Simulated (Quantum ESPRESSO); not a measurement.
Consider AgClO4 (I-42m).

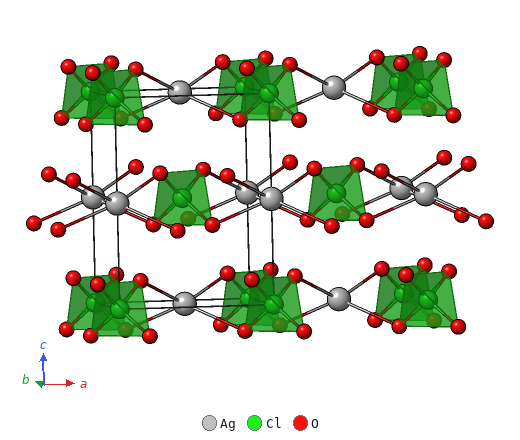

The structure (silver light grey, chlorine green, oxygen red). 2×1×1 conventional cells are drawn. Some periodic images of atoms are drawn too.

```xyz
6
Lattice="-2.4880 2.4880 3.3730 2.4880 -2.4880 3.3730 2.4880 2.4880 -3.3730" Properties=species:S:1:pos:R:3 pbc="T T T"
Ag    0.0000    0.0000    3.3730
Cl    0.0000    0.0000    0.0000
O     1.6655   -1.6655    2.5237
O     1.6655    1.6655    4.2223
O    -1.6655    1.6655    2.5237
O     0.8225    0.8225    0.8493
```

Absorber: atom 3, with 1 Cl at 1.44 Å (terminal, site symmetry m). Method: Quantum ESPRESSO XSpectra, PBEsol, full core hole (charged cell), 12-atom cell with 5.0 Å between holes, 5×5×4 k points, dipole transitions, Lorentzian half width 0.3 eV up to 4 eV, rising linearly to 2.5 eV at 25 eV (counted from xe0, 0.9 eV below the zero used here).

Question: Where do the maxima of the O K edge fall?

Main maxima up to 24 eV above the zero (height): 1.0 eV (4.25), 1.9 eV (2.70), 3.0 eV (3.30), 7.4 eV (0.72), 11.7 eV (0.85) and 20.4 eV (0.69). A K edge sees empty p states on the absorber. The total-energy difference plus the lowest empty eigenvalue puts the zero at 538.78 eV. One term is added: -8.91 eV, since the hole is spin-paired here and a spin-polarised one costs that much less in the free atom (computed apart). The photon energy is then 529.87 eV. The functional and the charged cell's background leave an error in such absolute values: in the free atom PBEsol prices this hole 2.1 eV below PBE (computed apart), and PBE is itself good to a few eV.

The O K spectrum (energy from the lowest empty level; intensity scaled to a mean of 1 over the first 20 eV; the points at xe0, where the cut of filled states can leave a spike, are interpolated; polarised curves are means over the symmetry-equivalent atoms):

```tsv
E (eV)	isotropic	ε ⊥ c	ε ∥ c
-2.0	0.09	0.08	0.09
-0.5	0.29	0.28	0.33
1.0	4.23	4.09	4.53
2.5	2.13	2.11	2.16
4.0	0.90	0.93	0.83
5.5	0.57	0.58	0.56
7.0	0.72	0.68	0.80
8.5	0.62	0.60	0.67
10.0	0.71	0.79	0.56
11.5	0.85	0.93	0.69
13.0	0.73	0.75	0.70
14.5	0.60	0.59	0.61
16.0	0.56	0.55	0.58
17.5	0.61	0.60	0.62
19.0	0.67	0.66	0.69
20.5	0.69	0.67	0.73
22.0	0.67	0.65	0.71
23.5	0.63	0.61	0.66
25.0	0.58	0.57	0.60
26.5	0.56	0.56	0.56
28.0	0.54	0.55	0.53
29.5	0.53	0.54	0.52
31.0	0.53	0.53	0.51
```

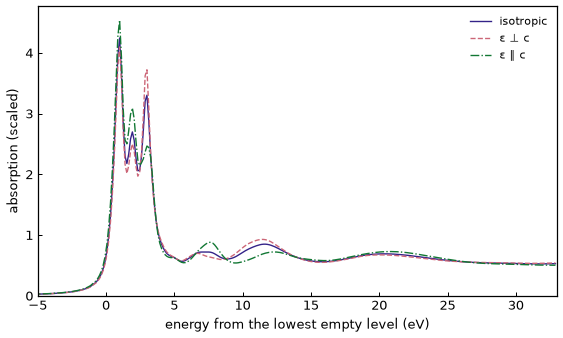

The O K edge.

The holes are only 5.0 Å apart, so the shape is probably not converged with cell size; no larger cell was run here. The structure is a published determination, not relaxed.

Measured cost of this study's runs, whether or not they are used above (PBEsol, AgClO4), on shared hosts:

| program | run | atoms | k-mesh | cutoff | core hole | hardware | runs | wall time |
| --- | --- | --- | --- | --- | --- | --- | --- | --- |
| Quantum ESPRESSO's pw.x | SCF | 6 | 8×8×8 | 50 Ry | – | 4 MPI ranks of Arm Neoverse V2 | 1 | 1.8 min |
| Quantum ESPRESSO's xspectra.x | absorption spectrum | 6 | 6×6×6 | 50 Ry | – | 4 MPI ranks of Arm Neoverse V2 | 1 | 1.9 min |
| Quantum ESPRESSO's xspectra.x | a stored spectrum broadened anew | 6 | 6×6×6 | 50 Ry | – | 1 thread of Arm Neoverse V2 | 1 | 5.5 s |
| Quantum ESPRESSO's pw.x | SCF | 12 | 4×4×3 | 50 Ry | – | 4 MPI ranks of Arm Neoverse V2 | 1 | 59 s |
| Quantum ESPRESSO's ld1.x | pseudopotential | 12 | – | – | FCH | 1 thread of Arm Neoverse V2 | 1 | 0.6 s |
| Quantum ESPRESSO's pw.x | SCF | 12 | 4×4×3 | 50 Ry | FCH | 4 MPI ranks of Arm Neoverse V2 | 1 | 68 s |
| Quantum ESPRESSO's xspectra.x | absorption spectrum | 12 | 5×5×4 | 50 Ry | FCH | 4 MPI ranks of Arm Neoverse V2 | 1 | 2 min |
| Quantum ESPRESSO's xspectra.x | a stored spectrum broadened anew | 12 | 5×5×4 | 50 Ry | FCH | 1 thread of Arm Neoverse V2 | 1 | 3 s |
| Quantum ESPRESSO's xspectra.x | absorption spectrum (altered settings) | 12 | 5×5×4 | 50 Ry | FCH | 4 MPI ranks of Arm Neoverse V2 | 2 | 82 s to 2 min each |
| Quantum ESPRESSO's pw.x | SCF | 6 | 5×5×5 | 50 Ry | – | 4 MPI ranks of Arm Neoverse V2 | 1 | 20 s |
| Quantum ESPRESSO's pw.x | SCF | 6 | 5×5×5 | 50 Ry | FCH | 4 MPI ranks of Arm Neoverse V2 | 1 | 31 s |
| Quantum ESPRESSO's xspectra.x | absorption spectrum | 6 | 6×6×6 | 50 Ry | FCH | 4 MPI ranks of Arm Neoverse V2 | 1 | 1.7 min |

Each time is that of one step. Some steps read the files of earlier runs, which need not all be listed here.

[Banner, clock and machine lines of the logs are left out without a mark of their own.]

[Logs are printed without paths, hosts, clocks, repeated set-up lines and the standing remarks that a program may print on its own settings, such as how far it seeks lower states.]

[Hosts, paths, dates, database ids (printed as entryN), source tags and the programs' standing remarks are cut or masked in the printed files.]

[Lists of maxima count a maximum above −3 eV only where it reaches 4 % of the highest in the window and stands out from its surroundings by 2 % of it (1.5 % where it reaches 55 %); shoulders and weaker maxima are passed over, and of the rest the first, up to two pre-edge ones and the few strongest are named.]

[This study's Quantum ESPRESSO runs used version 7.5.]
